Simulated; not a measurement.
**SiC (P6_3mc): band gap by G0W0 on PBE**

Wanted: the fundamental gap of SiC (P6_3mc) with a many-body correction, and what it costs.

Calculated with an electronic-structure code; PBE, then G0W0 on it, plane waves, PAW.

**What was measured.**

- Gap 3.26 eV: band gap at cryogenic temperature; bulk crystal (literature value) (quoted in “Silicon carbide diodes for neutron detection”, 2020, arxiv:2009.14696).

- Gap 3.285 eV: band gap at low temperature, quoted from earlier experiments; bulk crystal (quoted in “Excitation properties of the divacancy in 4H-SiC”, 2018, arxiv:1804.01167).

- Gap 3.2 eV: experimental band gap quoted from earlier work; bulk crystal (quoted in “Local vibrational modes of Si vacancy spin qubits in SiC”, 2020, arxiv:2002.00067).

This is a report of a sequence of runs, with most program output left out.

## 1. Set-up

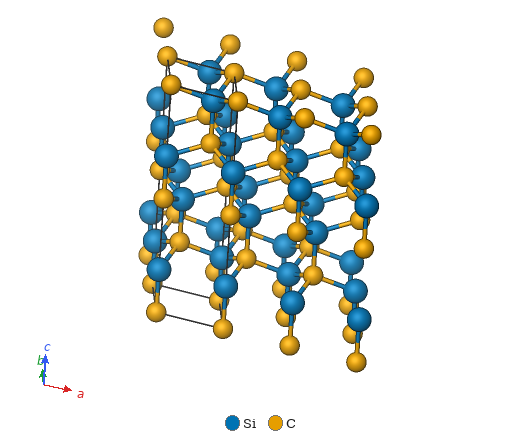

The starting structure, seen slightly off an axis (silicon blue, carbon orange). 3×2×1 cells are drawn. Bonds to atoms that aren't drawn are left out. Some periodic images of atoms are drawn too.

The cell and positions are those that the Materials Project relaxed with its own functionals (PBE, PBE+U or r2SCAN), kept fixed. The default PAW set here is soft_2. Its files were made with PBE.

## 2. The PBE band structure

The cheap functional maps the bands first; the places of the edges decide which points the dearer methods must see.

This step: DFT, PBE, plane waves, PAW.

input.yaml reads:

```yaml
crystal:
  lattice:
    - [3.0756941497, 0.0, 0.0]
    - [-1.5378470748, 2.6636292679, 0.0]
    - [0.0, 0.0, 10.07064648]
  atoms:
    - { symbol: Si, position: [0.66666667, 0.33333333, 0.93784198] }
    - { symbol: Si, position: [0.33333333, 0.66666667, 0.43784198] }
    - { symbol: Si, position: [0.0, 0.0, 0.68789438] }
    - { symbol: Si, position: [0.0, 0.0, 0.18789438] }
    - { symbol: C, position: [0.66666667, 0.33333333, 0.74980259] }
    - { symbol: C, position: [0.33333333, 0.66666667, 0.24980259] }
    - { symbol: C, position: [0.0, 0.0, 0.50046005] }
    - { symbol: C, position: [0.0, 0.0, 0.00046005] }
kpoints:
  mp_grid: { grid: [12, 12, 2] }
  band_path:
    path:
      - [[0.0, 0.0, 0.0], [0.5, 0.0, 0.0], [0.33333333, 0.33333333, 0.0], [0.0, 0.0, 0.0], [0.0, 0.0, 0.5], [0.5, 0.0, 0.5], [0.33333333, 0.33333333, 0.5], [0.0, 0.0, 0.5]]
      - [[0.5, 0.0, 0.5], [0.5, 0.0, 0.0]]
      - [[0.33333333, 0.33333333, 0.5], [0.33333333, 0.33333333, 0.0]]
    npoints: 10
hamiltonian:
  xc: pbe
scf:
  occupations: { method: fermi_dirac, width: 0.02 }
  n_extra_bands: 6
output:
  eigenvalues: true
  write_density: true
  write_potential: true
  elf: true
  volumetric_format: npy
```

Started as:

```sh
$ dft run input.yaml --threads 3 --pin off --max-ram 92160MiB --backend cuda --events-out ev --progress --plain --runs-dir out --devices 1 --max-vram 13GiB  # rebuilt from the run's record
```

It took 3.3 s on 1 × NVIDIA H100 80GB HBM3 (shared by 6 runs) with 3 threads of AMD EPYC 7R13 (Zen 3), shared host; peak memory 0.92 GiB; 3.4 s of CPU time.

Numbers from this step:

```
filled bands         : 16
gap                  : 2.227 eV
valence top at       : Γ
conduction bottom at : M
least direct gap     : 3.350 eV
```

The gap is indirect, with the least direct gap 1.12 eV higher.

Electronic bands along the path, in eV, zero at the top of the highest nominally filled band:

```tsv
point	band 13	band 14	band 15	band 16	band 17	band 18	band 19	band 20
Γ	-0.58	-0.05	0.00	0.00	5.11	5.69	6.30	6.33
M	-2.36	-2.22	-1.58	-1.12	2.23	2.36	4.23	4.76
K	-4.00	-2.87	-2.87	-1.67	3.98	3.98	5.19	5.60
Γ	-0.58	-0.05	0.00	0.00	5.11	5.69	6.30	6.33
A	-0.21	-0.21	-0.21	-0.21	5.32	5.32	6.78	6.78
L	-2.50	-2.50	-1.55	-1.55	2.64	2.64	4.22	4.22
H	-2.75	-2.75	-2.45	-2.45	3.24	3.24	6.69	6.69
A	-0.21	-0.21	-0.21	-0.21	5.32	5.32	6.78	6.78
jump to L	-2.50	-2.50	-1.55	-1.55	2.64	2.64	4.22	4.22
M	-2.36	-2.22	-1.58	-1.12	2.23	2.36	4.23	4.76
jump to H	-2.75	-2.75	-2.45	-2.45	3.24	3.24	6.69	6.69
K	-4.00	-2.87	-2.87	-1.67	3.98	3.98	5.19	5.60
```

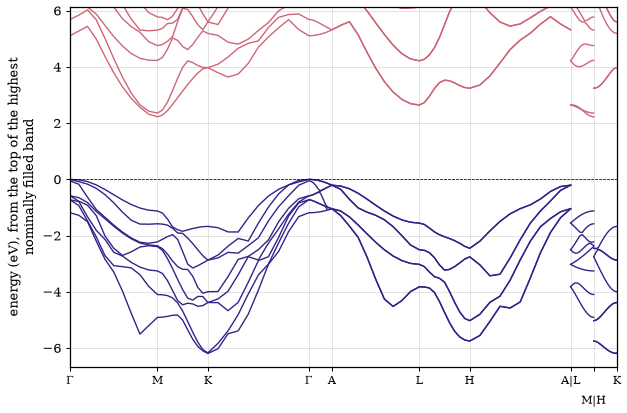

Electronic bands along the path; lines of filled and empty bands in two colours.

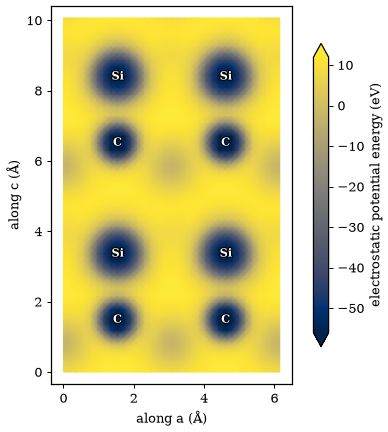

Electrostatic potential energy in the ac plane at fractional y = 0.000, with atoms of Si and C within 0.2 Å of it. With pseudopotentials it is smooth inside the atoms' cores, unlike the true potential. The map starts off the cell's origin, so that atoms lie inside it.

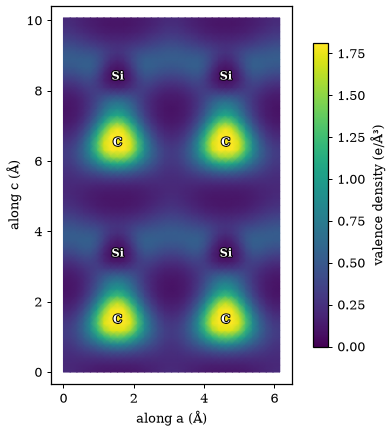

Valence density in the ac plane at fractional y = 0.000, with atoms of Si and C within 0.2 Å of it. It is the smooth field of the valence electrons, not physical close to the nuclei. The map starts off the cell's origin, so that atoms lie inside it.

## 3. G0W0 on the 9×9×2 mesh

Now the one-shot GW correction: screening in the RPA, then the self-energy of the levels asked for. This step takes hard PAW files.

This step: G0W0 on PBE, plane waves, PAW.

input.yaml reads:

```yaml
crystal:
  lattice:
    - [3.0756941497, 0.0, 0.0]
    - [-1.5378470748, 2.6636292679, 0.0]
    - [0.0, 0.0, 10.07064648]
  atoms:
    - { symbol: Si, position: [0.66666667, 0.33333333, 0.93784198] }
    - { symbol: Si, position: [0.33333333, 0.66666667, 0.43784198] }
    - { symbol: Si, position: [0.0, 0.0, 0.68789438] }
    - { symbol: Si, position: [0.0, 0.0, 0.18789438] }
    - { symbol: C, position: [0.66666667, 0.33333333, 0.74980259] }
    - { symbol: C, position: [0.33333333, 0.66666667, 0.24980259] }
    - { symbol: C, position: [0.0, 0.0, 0.50046005] }
    - { symbol: C, position: [0.0, 0.0, 0.00046005] }
kpoints:
  mp_grid: { grid: [9, 9, 2] }
hamiltonian:
  xc: pbe
  pseudopotentials: { kind: paw, source: dft }
scf:
  occupations: { method: fixed }
gw:
  n_empty_bands: 831
  ecut_chi: 270.0
  qp_bands: [v2, c2]
  qp_kpoints: band_edges
  screening: { model: contour_deformation }
```

Elapsed: 1.9 min, on 1 × NVIDIA H100 80GB HBM3 (shared by 6 runs) with 3 threads; peak memory 5.1 GiB; 3.3 min of CPU time.

Numbers from this step:

```yaml
bands_summed: 847
rpa_eps_infinity_on_this_mesh_eigenvalues: 6.644, 6.644, 6.925
plane_waves_in_the_screening_matrix: 813
q_points_in_the_mesh: 162
g0w0_gap_on_the_mesh: 3.318 eV
k_of_the_valence_top: 0, 0, 0
k_of_the_conduction_bottom: 0, 0.4444, 0
starting_gap_on_the_mesh: 2.340 eV
z_at_the_valence_top: 0.7881
z_at_the_conduction_bottom: 0.8146
least_direct_g0w0_gap_on_the_computed_points: 4.507 eV
```

The gap on the mesh goes from 2.34 eV to 3.32 eV, a correction of +0.98 eV. Between the two edge states, bare exchange in place of the xc potential would open the gap by 6.92 eV, and correlation takes back 5.94 eV. The start differs from the 2.23 eV found before because this mesh misses an edge (the files differ too).

Limits: finite bands, cutoff and mesh. v1 is the top filled band, c1 the lowest empty one. The levels before and after the correction (eV, zero at the valence-band top of each column):

```tsv
	conduction bottom	valence top
Kohn-Sham	2.34	0.00
G0W0	3.32	0.00
```

```tsv
	level	occupation	energy (eV)
Kohn-Sham	Γ v2-v1	2	0.000
Kohn-Sham	Γ c1	0	5.107
Kohn-Sham	Γ c2	0	5.685
Kohn-Sham	(0 0.444 0) v2	2	-1.599
Kohn-Sham	(0 0.444 0) v1	2	-1.093
Kohn-Sham	(0 0.444 0) c1	0	2.340
Kohn-Sham	(0 0.444 0) c2	0	2.442
G0W0	Γ v2-v1	2	0.000
G0W0	Γ c1	0	6.263
G0W0	Γ c2	0	6.848
G0W0	(0 0.444 0) v2	2	-1.712
G0W0	(0 0.444 0) v1	2	-1.189
G0W0	(0 0.444 0) c1	0	3.318
G0W0	(0 0.444 0) c2	0	3.437
```

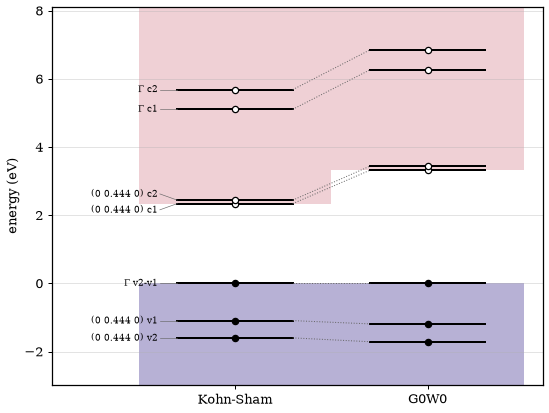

Levels before and after the correction. Shaded: valence and conduction bands. Filled marks are occupied levels, open marks empty ones.

Mean over the mesh in bins of 0.25 1/Å. Static inverse dielectric function, diagonal against length of q+G:

```tsv
length of q+G (Å⁻¹)	static inverse dielectric function, diagonal
1	0.301
2	0.539
3	0.732
4	0.854
5	0.930
6	0.967
7	0.983
8	0.993
```

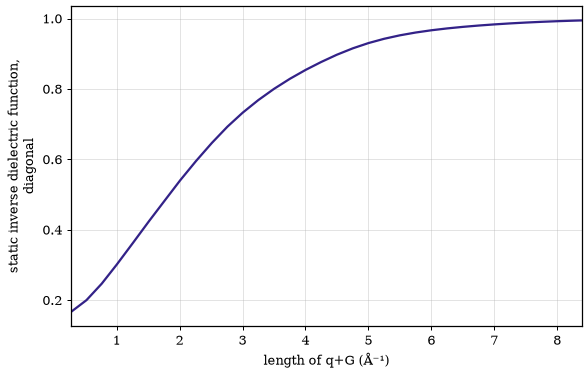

Static inverse dielectric function, diagonal against length of q+G.

How the two edges are built up, in eV (the quasiparticle level is the starting level plus Σx plus Σc less Vxc):

```tsv
run	edge	start	Σx	Σc	Vxc	Z	QP
G0W0	valence top	9.61	-18.25	1.72	-15.75	0.79	8.83
G0W0	conduction bottom	11.95	-7.41	-4.22	-11.82	0.81	12.15
```

The mesh misses an edge: the PBE gap is 2.34 eV on it and 2.23 eV over path and its own mesh together. Taking the shift of +0.98 eV as rigid gives 3.20 eV for the zone.

## 4. Outcome

```json
{"PBE gap": "2.23 eV, indirect", "G0W0 gap on the mesh": "3.32 eV, from k = Γ to k = (0.000, 0.444, 0.000)", "G0W0 gap over the zone (rigid shift)": "3.20 eV", "GW settings": "9×9×2 mesh, 831 empty bands, screening to 270 eV, hard PAW files", "known limits": "not at the basis limit"}
```

What this shows: G0W0 changes the gap by +0.98 eV, from 2.34 eV to 3.32 eV on the mesh: the valence edge shifts by −0.78 eV and the conduction edge by +0.20 eV on the run's own scale. Z is 0.79 and 0.81 at the edges, as usual for well-defined quasiparticles. The GW step took 1.9 min, about 34 times the 3.3 s of the PBE step. The run is at finite bands, cutoff and mesh; with a second rung (506 bands and 190 eV gave 3.26 eV, 847 bands and 270 eV 3.32 eV), a line in one over the bands estimates the limit at 3.40 eV on this mesh. Against experiment, by G0W0@PBE: the gap of 3.20 eV lies −0.06 eV from the measured 3.26 eV (kind not stated, quoted 2020); the gap of 3.20 eV lies −0.08 eV from the measured 3.285 eV (kind not stated, quoted 2018); the gap of 3.20 eV lies +0.005 eV from the measured 3.2 eV (kind not stated, quoted 2020). The step to the limit would move the fundamental gap by +0.09 eV. The calculation has static nuclei and no excitons; a measured gap holds zero-point and thermal motion, which mostly lowers it.

[Paths, hosts, dates, memory and timing lines, banners, echoed tables and standing remarks are left out of the program output.]

[Logs are printed without paths, hosts, clocks, repeated set-up lines and the standing remarks that a program may print on its own settings, such as how far it seeks lower states.]

[Runs of the session that timed out or met a known fault of the program may be left out.]

[Cells called generated may have been cut or substituted from an entry of the Crystallography Open Database or the Materials Project.]

[Hosts, paths, dates, database ids (printed as entryN), source tags and the programs' standing remarks are cut or masked in the printed files.]
